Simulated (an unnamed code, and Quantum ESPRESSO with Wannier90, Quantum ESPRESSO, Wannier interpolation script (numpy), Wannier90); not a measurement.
## Ni in the unnamed code and in Quantum ESPRESSO with Wannier90

The same cell of Ni goes through two programs. Which numbers are robust?

Calculated with the unnamed code, and Quantum ESPRESSO with Wannier90; PBEsol, plane waves, spinors with spin–orbit coupling; Wannier interpolation.

**What experiment says.** Anomalous Hall conductivity: -646 S/cm (counted along the magnetisation); bulk nickel, as quoted in X. Wang, D. Vanderbilt, J. R. Yates and I. Souza, arXiv:0708.0858 (2007), Table II.

## (1) Set-up

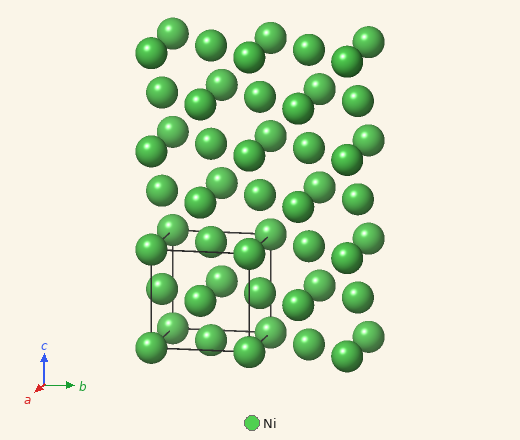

Start, viewed slightly off an axis; nickel green. 1×2×3 cells are drawn. This picture shows the conventional cell, with its axes. Some periodic images of atoms are drawn too.

The cell is taken from the Crystallography Open Database. 

## (2) The state with spin–orbit coupling, the unnamed code

Anomalous and spin Hall currents need spin–orbit coupling here, so the states are spinors from the start. The run fixes the density and the energy scale for the windows of the Wannier step. With the coupling on, the direction of the moments lowers the symmetry and decides which components may be finite. A path through the zone is solved too, as a test for the model.

Starting order: parallel moments, majority spin along (0.00, 0.00, 1.00).

Contents of input.yaml:

```yaml
crystal:
  lattice:
    - [0.0, 1.761935, 1.761935]
    - [1.761935, 0.0, 1.761935]
    - [1.761935, 1.761935, 0.0]
  atoms:
    - { symbol: Ni, position: [0.0, 0.0, 0.0], spin: 0.8, spin_axis: [0.0, 0.0, 1.0] }
kpoints:
  mp_grid: { grid: [10, 10, 10] }
  band_path:
    path:
      - [0.0, 0.0, 0.0]
      - [0.5, 0.0, 0.5]
      - [0.625, 0.25, 0.625]
      - [0.375, 0.375, 0.75]
      - [0.0, 0.0, 0.0]
      - [0.5, 0.5, 0.5]
    npoints: 15
scf:
  occupations: { method: fermi_dirac, width: 0.05 }
  n_extra_bands: 10
  max_iter: 120
hamiltonian:
  xc: pbesol
  pseudopotentials: { kind: nc_fr }
magnetization:
  noncollinear: true
  spin_orbit: true
basis:
  ecutwfc: 1070.0
output:
  write_bands: true
  eigenvalues: true
checkpoint:
  write: ck
```

Command:

```sh
> dft run input.yaml --threads 4 --pin off --max-ram 8192MiB --backend cpu --events-out ev --progress --plain --runs-dir out
```

Numbers of over 12 decimals in the logs are rounded to 6 here.

The log of the run:

```text
Warning: basis.ecutwfc = 1070 eV is below the records' recommended 1333.357926 eV, and the density's cutoff is lower with it unless basis.ecutrho_ratio is high enough to keep the records' density cutoff: compare with a run at a higher cutoff
scf.n_extra_bands = 10 over 18 filled bands (N_el = 18.0): the run solves 28 bands
Engine: dft, aarch64-unknown-linux-gnu
Pseudopotentials: kind: nc_fr
[...]
k-point 0: bands = [... 14 lower, 16.6094, 16.6484, 16.9733, 16.9871, 17.6955, 17.6996, 41.6438, 41.7604, ... 6 higher]
  k-point 1: bands = [... 14 lower, 16.6481, 16.7231, 16.9414, 16.9653, 17.6579, 17.6728, 39.9664, 40.0029, ... 6 higher]
  k-point 2: bands = [... 14 lower, 16.7441, 16.8581, 16.9260, 16.9826, 17.6667, 17.7165, 35.0130, 35.1546, ... 6 higher]
  k-point 101: bands = [... 14 lower, 17.7783, 18.4457, 18.6571, 18.7689, 20.5691, 20.5932, 27.3618, 27.6677, ... 6 higher]
[key lines of the parts left out:]
SCF converged after 11 iterations
Magnetization: |M| = 0.7227 μB,  M = (+0.0000, -0.0000, +0.7227) μB
Free energy (F): -4561.264330 eV
Fermi energy:    18.311327 eV
```

Run time: 19 s. Hardware: 4 threads of Arm Neoverse N1, shared host; peak memory 0.45 GiB; 74 s of CPU time.

Read from the output:

| Item | Value |
| --- | --- |
| Fermi energy | 18.31 eV |
| magnetization | 0.7227 μB |

The run ends ferromagnetic, in the typed pattern.

The cutoff lies under the one recommended for these potentials, to save time; total energies need not be converged at it.

## (3) Wannier functions

Hall sums need up to millions of k-points, far too many to solve directly. Wannier functions carry the Hamiltonian from a coarse mesh to any point. States in the frozen window are kept exactly on the mesh, and the wide outer window gives the s and p orbitals states to project on.

Trial orbitals: Ni 4s, Ni 4p and Ni 3d (18 spinor functions). The windows are counted from the Fermi energy of the run before: outer to 48.0 eV above it, frozen to 3.0 eV.

input.yaml, the sections that differ from step 2:

```yaml
kpoints:
  mp_grid: { grid: [10, 10, 10] }
checkpoint:
  read: ck
  post_process_only: true
output:
  wannier:
    kmesh: [7, 7, 7]
    projections:
      - { species: Ni, l: s, shell: 4 }
      - { species: Ni, l: p, shell: 4 }
      - { species: Ni, l: d, shell: 3 }
    seedname: w
    disentanglement:
      window: [9.01, 66.31]
      frozen_window: [9.01, 21.31]
      conv_tol: 1.0e-07
      mix: 1.0
    minimise: true
    conv_tol: 1.0e-05
    max_iter: 1500
    write_tb: true
    ahc: { kmesh: [21, 21, 21], sigma_tolerance_s_per_cm: 25.0 }
# crystal, scf, hamiltonian, magnetization, basis: as in step 2
```

The log of the run:

```text
[...]
Ni: the file doesn't list 4p, so it is added from the neutral free atom
[...]
Crystal: 1 atoms, lattice volume = 10.940 Å³
Basis set: ecut = 1070 eV, 893 PW (Γ)
Bands: 28, of which v1, the nominal top of the filled ones, is band 18 counted from 1 (17 counted from 0)
Symmetry: 8 space group operations + 8 with time reversal
[...]
k-points: 102 of 1000 (time reversal used)
[...]
WARN: <dir> 3092 periodic images of 3092 elements of H(R) lie 4.88e-4 to 1.95e-3 Å beyond their element's nearest image, near the 9.77e-4 Å window within which an element is shared among its images; whether they share it moves the interpolated H(k) by 1.8e-2 eV (Frobenius norm, root mean square over the Brillouin zone); at the model's own mesh points H(k) does not change
[key lines of the parts left out:]
Magnetization: |M| = 0.7227 μB,  M = (-0.0000, +0.0000, +0.7227) μB
Free energy (F): -4561.264330 eV
Fermi energy:    18.311327 eV
```

The job ended after 93 s (4 threads; peak memory 1 GiB).

Numbers from this step:

```yaml
gauge_invariant_spread: 9.508 Å²
total_spread: 12.20 Å²
line_searches_of_the_spread: 49
subspace_iterations: 41
mean_miss_of_frozen_states_between_mesh_points: 0.007099 eV
```

## (4) Interpolation on dense meshes

The Berry curvature peaks sharply where spin–orbit coupling splits states near the Fermi energy, so the sum is repeated on finer meshes, and a temperature smooths the occupation step.

A script picks the subspace from the projections, lowers the spread by a short descent, and takes spin and orbital operators from the orthonormalised projections. Pairs of states closer than 0.02 eV are damped in the spin and orbital sums (the key broadening serves the optics alone). Meshes are rounded to multiples of the Wannier mesh, and the results are averaged over the point group, which imposes its zeros and equalities. The tops of the windows are set anew from the energies on the Wannier mesh. The key l_leaves_out drops the listed p shells from the orbital operator. Vectors are given as (σ_yz, σ_zx, σ_xy). The axis is that of the majority spin, which the programs print as a positive magnetization (up less down electrons); the magnetic moment of electrons points against their spin, so papers that count along it give the other sign.

Contents of berry.in:

```
seed = w
model = projections
fermi_energy = 18.31133
temperature = 300
threads = 4
electrons = 10
moments = 0.000 0.000 0.735
meshes = 49 49 49  105 105 105  154 154 154
reduce_mesh = true
outer_window = 9.01 59.72
frozen_window = 9.01 21.31
subspace_iterations = 15
spread_steps = 150
start = atomic
l_leaves_out = 2  # p shells of the metals
broadening = 0.2
plane = -0.0 -0.5 -0.5  0 1 0  0 0 1
plane_points = 61
node_window = 0.2
node_mesh = 14
tight_binding_limit = true
bands_file = bands.tsv
path = 0 0 0  0.5 0 0.5  0.625 0.25 0.625  0.375 0.375 0.75  0 0 0  0.5 0.5 0.5
check_window = 1.5
```

Command:

```sh
> python berry.py berry.in
```

The log of the run:

```text
Wannier interpolation of Berry-phase quantities

 bands 46, functions 18, k-points 343 (7 7 7), neighbours 8
 states in the outer window: 22 to 36; frozen: 10 to 12
 subspace: Omega_I = 10.4992 A^2 after 15 iterations; least singular value of the projections 8.32e-02; spread descent 16 steps; share on the trial orbitals 0.9932
 total spread 17.1110 A^2
   n      centre (A)                     spread (A^2)
   1    0.0000    0.0000    0.0000     1.3767
   2    0.0000    0.0000    0.0000     1.3864
   3    0.0000    0.0000    0.0000     1.7110
   4    0.0000    0.0000    0.0000     1.7237
   5    0.0000    0.0000    0.0000     1.7110
   6    0.0000    0.0000    0.0000     1.7237
[...]
sums are averaged over 16 operations of the point group (8 with time reversal)
 Fermi level of the model for 10 electrons at 300 K: 18.3288 eV (+17 meV from the typed one)

 bands on the path within 1.5 eV of the Fermi level: miss against the run's own, r.m.s. 13.0 meV, largest 101 meV (724 levels)
 model ready after 29 s

 anomalous Hall conductivity at the Fermi level (S/cm)
   mesh            T = 0: yz          zx          xy    |  T: yz          zx          xy       seconds   points summed
   49   49   49          0.0         0.0      2649.7  |         0.0         0.0      2245.4      36.9    117649
  105  105  105          0.0         0.0      2428.7  |         0.0         0.0      2351.7      29.4     98784
  154  154  154          0.0         0.0      2645.8  |         0.0         0.0      2305.9      85.2    286062
 mesh 49 49 49: spin Hall z:xy x:yz y:zx    1305.4    2207.3    2055.9; orbital    1370.2    1470.0    1425.7; Nernst   0.000   0.000  -1.903
 mesh 105 105 105: spin Hall z:xy x:yz y:zx    1318.8    2191.2    2048.1; orbital    1377.7    1472.2    1421.8; Nernst   0.000   0.000  -2.828
 mesh 154 154 154: spin Hall z:xy x:yz y:zx    1316.9    2191.0    2045.5; orbital    1376.0    1477.8    1416.7; Nernst   0.000   0.000  -1.911
 without the off-diagonal position elements, mesh 105 105 105, at T:         0.0         0.0      2352.1
 largest part removed by the averaging on the shifted mesh 49 49 49 (noise of model and mesh): ahc 47, shc 41, ohc 30

 at the Fermi level, T = 300 K: states below 10.000, density of states 1.702 /eV a cell
 anomalous Nernst conductivity yz zx xy (A/(m K)):     0.000     0.000    -1.911
 plasma energies xx yy zz (eV):    6.704    6.704    6.677
 spin moment of the model (muB):    0.000    0.000    0.671
 orbital moment about the atoms (muB):   0.0000   0.0000   0.0557
 spin Hall conductivity ((hbar/e) S/cm); rows current, columns field
   x         0.0        0.0        0.0
             0.0        0.0     2191.0
             0.0    -2045.5        0.0
   y         0.0        0.0    -2191.0
             0.0        0.0        0.0
          2045.5        0.0        0.0
   z         0.0     1316.9        0.0
         -1316.9        0.0        0.0
             0.0        0.0        0.0
 orbital (atom-centred) Hall conductivity ((hbar/e) S/cm); rows current, columns field
   x         0.0        0.0        0.0
             0.0        0.0     1477.8
             0.0    -1416.7        0.0
   y         0.0        0.0    -1477.8
             0.0        0.0        0.0
          1416.7        0.0        0.0
   z         0.0     1376.0        0.0
         -1376.0        0.0        0.0
             0.0        0.0        0.0
[...]
curvature map on 61 x 61 points: largest |Omega| x y z (A^2)      729.7      528.6      529.0

 touching points of neighbouring bands within 0.2 eV: 28 found (16 s; the search isn't exhaustive)
    k (fractional)              lower band  E-EF (eV)  Chern number
   0.1075   0.1075  -0.2615       11      -0.010 line or unresolved
  -0.1075  -0.1075   0.2615       11      -0.010 line or unresolved
   0.3670   0.3670   0.0000       11      -0.016       +1
   0.4696   0.4697  -0.0607        8       0.069 line or unresolved
   0.3690   0.3690   0.2615       11      -0.010 line or unresolved
  -0.0055   0.3826   0.3882       10       0.078       -1
   0.3826  -0.0055   0.3882       10       0.078       -1
  -0.3690  -0.3690  -0.2615       11      -0.010 line or unresolved
  -0.1075  -0.3690   0.0000       11      -0.010 line or unresolved
  -0.3690  -0.1075   0.0000       11      -0.010 line or unresolved
   0.1075   0.3690   0.0000       11      -0.010 line or unresolved
   0.3690   0.1075   0.0000       11      -0.010 line or unresolved
  -0.3670  -0.3670   0.0000       11      -0.016       -1
  -0.0504  -0.3694  -0.4198        9      -0.082 line or unresolved
  -0.3694  -0.0504  -0.4198        9      -0.082 line or unresolved
  -0.0564   0.3643   0.3079        9      -0.112 line or unresolved
   0.3643  -0.0564   0.3079        9      -0.112 line or unresolved
  -0.0443   0.4557   0.5000        8       0.052       -1
   0.4557  -0.0443   0.5000        8       0.052       -1
  -0.0327  -0.4008  -0.3875        9      -0.082       -1
  -0.4008  -0.0327  -0.3875        9      -0.082       -1
  -0.4000  -0.4000   0.0000        8       0.037       +1
   0.3784   0.3784   0.0000       10       0.003 line or unresolved
  -0.3784  -0.3784   0.0000       10       0.003 line or unresolved
  -0.4557   0.0443  -0.5000        8       0.052       +1
   0.0443  -0.4557  -0.5000        8       0.052       +1
   0.4683  -0.4711  -0.0028        8       0.069 line or unresolved
  -0.4711   0.4683  -0.0028        8       0.069 line or unresolved

 done after 216 s
```

Run time: 3.6 min. Hardware: 4 threads; peak memory 0.49 GiB.

The model follows the run's bands within 1.5 eV of the Fermi energy to 13 meV r.m.s. and 101 meV at worst, inside the 50 and 400 meV that were set as limits.

On the meshes from coarse to fine the Hall conductivity along the spin axis at 300 K reads 2245, 2352 and 2306 S/cm. The last step changes it by about 2 %, so at the Fermi energy the sum has settled for this model.

On the meshes from coarse to fine the spin Hall component z:xy at 300 K reads 1305, 1319 and 1317 (hbar/e) S/cm. The last step changes it by under 1 %, so at the Fermi energy the sum has settled for this model.

T = 300 K, mesh [154, 154, 154]. Table of anomalous Hall conductivity, xy by shift of the Fermi energy, zero at the neutral filling:

```tsv
shift of the Fermi energy (eV)	anomalous Hall conductivity, xy (S/cm)
-1.50	-1326
-1.25	-574
-1.00	-1573
-0.75	-2786
-0.50	-616
-0.25	120
0.00	2306
0.25	1096
0.50	283
0.75	152
1.00	96.8
1.25	67.2
1.50	49.3
```

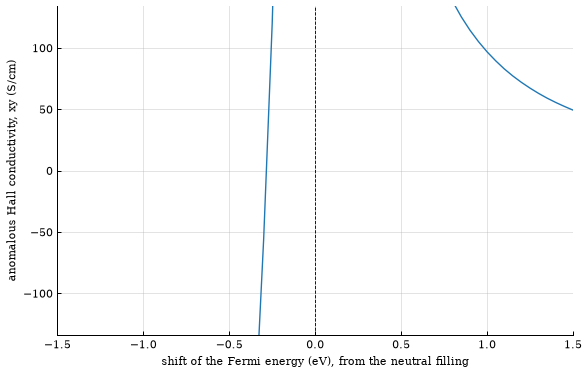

Anomalous Hall conductivity, xy, plotted against shift of the Fermi energy. Below 1 eV the curve runs off the scale.

T = 300 K, mesh [154, 154, 154]. The spin Hall conductivity, z:xy by shift of the Fermi energy, zero at the neutral filling:

```tsv
shift of the Fermi energy (eV)	spin Hall conductivity, z:xy ((hbar/e) S/cm)
-1.4	-601
-1.2	-243
-1.0	87.3
-0.8	1252
-0.6	346
-0.4	264
-0.2	487
0.0	1317
0.2	912
0.4	346
0.6	204
0.8	151
1.0	118
1.2	96.3
1.4	80.4
```

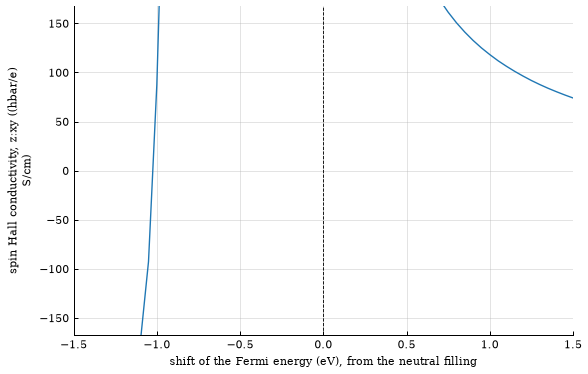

Spin Hall conductivity, z:xy against shift of the Fermi energy. Below 1 eV the curve runs off the scale.

## (5) Self-consistent run, Quantum ESPRESSO

The second program starts from the same cell and the same pattern of moments (typed as fractions of the valence charge, somewhat larger).

Starting order: parallel moments, majority spin along (0.00, 0.00, 1.00).

Contents of scf.in:

```
&control
  calculation = 'scf', prefix = 'w', outdir = './tmp', pseudo_dir = './pseudo'
/
&system
  ibrav = 0, nat = 1, ntyp = 1
  ecutwfc = 83
  occupations = 'smearing', smearing = 'fd', degauss = 0.003675
  nbnd = 29
  noncolin = .true., lspinorb = .true.
  starting_magnetization(1) = 0.067, angle1(1) = 0.0000, angle2(1) = 0.0000
/
&electrons
  conv_thr = 1e-09, mixing_beta = 0.4, mixing_mode = 'plain', electron_maxstep = 100
/
CELL_PARAMETERS angstrom
 0.00000000 1.76193500 1.76193500
 1.76193500 0.00000000 1.76193500
 1.76193500 1.76193500 0.00000000
ATOMIC_SPECIES
 Ni 1.0 Ni.upf
ATOMIC_POSITIONS crystal
 Ni 0.00000000 0.00000000 0.00000000
K_POINTS automatic
 10 10 10 0 0 0
```

Command:

```sh
> OMP_NUM_THREADS=1 mpirun -n 4 pw.x -nk 4 -in scf.in > scf.out
```

The log of the run:

```text
[excerpt: banner, timings and solver notes left out]
Program PWSCF v.7.5 starts
     bravais-lattice index     =            0
     lattice parameter (alat)  =       4.7087  a.u.
     unit-cell volume          =      73.8238 (a.u.)^3
     number of atoms/cell      =            1
     number of atomic types    =            1
     number of electrons       =        18.00
     number of Kohn-Sham states=           29
[...]
Called by *egterg:
     Called by h_psi:
     General routines
     Parallel routines
=------------------------------------------------------------------------------=
   JOB DONE.
=------------------------------------------------------------------------------=
=------------------------------------------------------------------------------=
   JOB DONE.
=------------------------------------------------------------------------------=
[key lines of the parts left out:]
total magnetization       =    -0.00     0.00     0.72 Bohr mag/cell
!    total energy              =    -335.25285756 Ry
the Fermi energy is    18.3116 ev
convergence has been achieved in  10 iterations
```

This step gave:

- Fermi energy: 18.31 eV
- magnetization: 0, 0, 0.72 μB
- absolute magnetization: 0.81 μB

The run ends ferromagnetic, in the typed pattern.

## (6) Non-self-consistent run

This interface needs every point of a uniform mesh, without symmetry, and many empty states for the outer window.

Contents of nscf.in:

```
&control
  calculation = 'nscf', prefix = 'w', outdir = './tmp', pseudo_dir = './pseudo', verbosity = 'low'
/
&system
  ibrav = 0, nat = 1, ntyp = 1
  ecutwfc = 83
  occupations = 'smearing', smearing = 'fd', degauss = 0.003675
  nbnd = 46
  noncolin = .true., lspinorb = .true.
  starting_magnetization(1) = 0.067, angle1(1) = 0.0000, angle2(1) = 0.0000
  nosym = .true., noinv = .true.
/
&electrons
  conv_thr = 1e-09, mixing_beta = 0.4, mixing_mode = 'plain', electron_maxstep = 100, diago_full_acc = .true.
/
CELL_PARAMETERS angstrom
 0.00000000 1.76193500 1.76193500
 1.76193500 0.00000000 1.76193500
 1.76193500 1.76193500 0.00000000
ATOMIC_SPECIES
 Ni 1.0 Ni.upf
ATOMIC_POSITIONS crystal
 Ni 0.00000000 0.00000000 0.00000000
K_POINTS crystal
343
 0.0000000000 0.0000000000 0.0000000000 0.00291545
 0.0000000000 0.0000000000 0.1428571429 0.00291545
 0.0000000000 0.0000000000 0.2857142857 0.00291545
 ... (the rest of the uniform mesh)
```

Command:

```sh
> OMP_NUM_THREADS=1 mpirun -n 4 pw.x -nk 4 -in nscf.in > nscf.out
```

The log of the run:

```text
[excerpt: banner, timings and solver notes left out]
[banner, memory and clock lines left out]
     bravais-lattice index     =            0
     lattice parameter (alat)  =       4.7087  a.u.
     unit-cell volume          =      73.8238 (a.u.)^3
     number of atoms/cell      =            1
     number of atomic types    =            1
     number of electrons       =        18.00
     number of Kohn-Sham states=           46
     kinetic-energy cutoff     =      83.0000  Ry
     charge density cutoff     =     332.0000  Ry
[...]
new r_m :   0.4125 (alat units)  1.9424 (a.u.) for type    1
     The potential is recalculated from file :
     ./tmp/w.save/charge-density
     Starting wfcs are   20 randomized atomic wfcs +   26 random wfcs
     Band Structure Calculation
     End of band structure calculation
     Number of k-points >= 100: set verbosity='high' to print the bands.
     the Fermi energy is    18.3443 ev
     (compare with:    18.3116 eV, computed in scf)
     XML data file, pseudopotentials, collected wavefunctions
```

## (7) Overlaps, projections and spin matrices

Overlaps between neighbouring points give spreads and the position operator; the spin matrices serve the spin current.

Contents of pw2wan.in:

```
&inputpp
  outdir = './tmp', prefix = 'w', seedname = 'w'
  write_mmn = .true., write_amn = .true., write_spn = .true., spn_formatted = .true., write_uHu = .true.
/
```

Command:

```sh
> OMP_NUM_THREADS=1 mpirun -n 4 pw2wannier90.x -in pw2wan.in > pw2wannier90.out
```

The log of the run:

```text
[excerpt: banner, timings and solver notes left out]
[banner, memory and clock lines left out]
     Reading nscf_save data
     ./tmp/w.save/
     IMPORTANT: XC functional enforced from input :
     Exchange-correlation= PBESOL
                           (   1   4  10   8   0   0   0)
     Any further DFT definition will be discarded
     Please, verify this is what you really want
     Reading collected, re-writing distributed wavefunctions
      Spin CASE ( non-collinear )
  Wannier mode is: standalone
  -----------------
  *** Reading nnkp
  -----------------
[...]
0.000000    0.000000    0.000000  0  1  1    1.000000
    0.000000    0.000000    0.000000  1  1  1    1.000000
[... cut ...]
  MMN calculated
  ------------------
  *** Compute  Spin
  ------------------
  Number of local k points =      343
     341     342     343
  SPIN calculated
  ----------------
  *** Compute Orb
  ----------------
  *** Compute  uHu
  Number of local k points =      343
     341     342     343
  uHu calculated
  *** SHC terms are not computed
  ----------------
  *** Write bands
  ----------------
  *** Plot info is not printed
  *** Parity info is not printed
  ------------
  *** Stop pp
  ------------
     Internal routines:
     Internal routines:
```

(Continued in part 2 of 2.)

[Logs and program files are shortened in this print: banners, set-up blocks, solver, clock and traceback lines can be left out without a mark of their own.]

[Logs are printed without paths, hosts, clocks, repeated set-up lines and the standing remarks that a program may print on its own settings, such as how far it seeks lower states.]

[Hosts, paths, dates, database ids (printed as entryN), source tags and the programs' standing remarks are cut or masked in the printed files.]

[Where a cell is said to come from a database of computed structures, the database is the Materials Project.]

[Lattice constants of own cells that a recipe calls measured were typed without a cited source.]
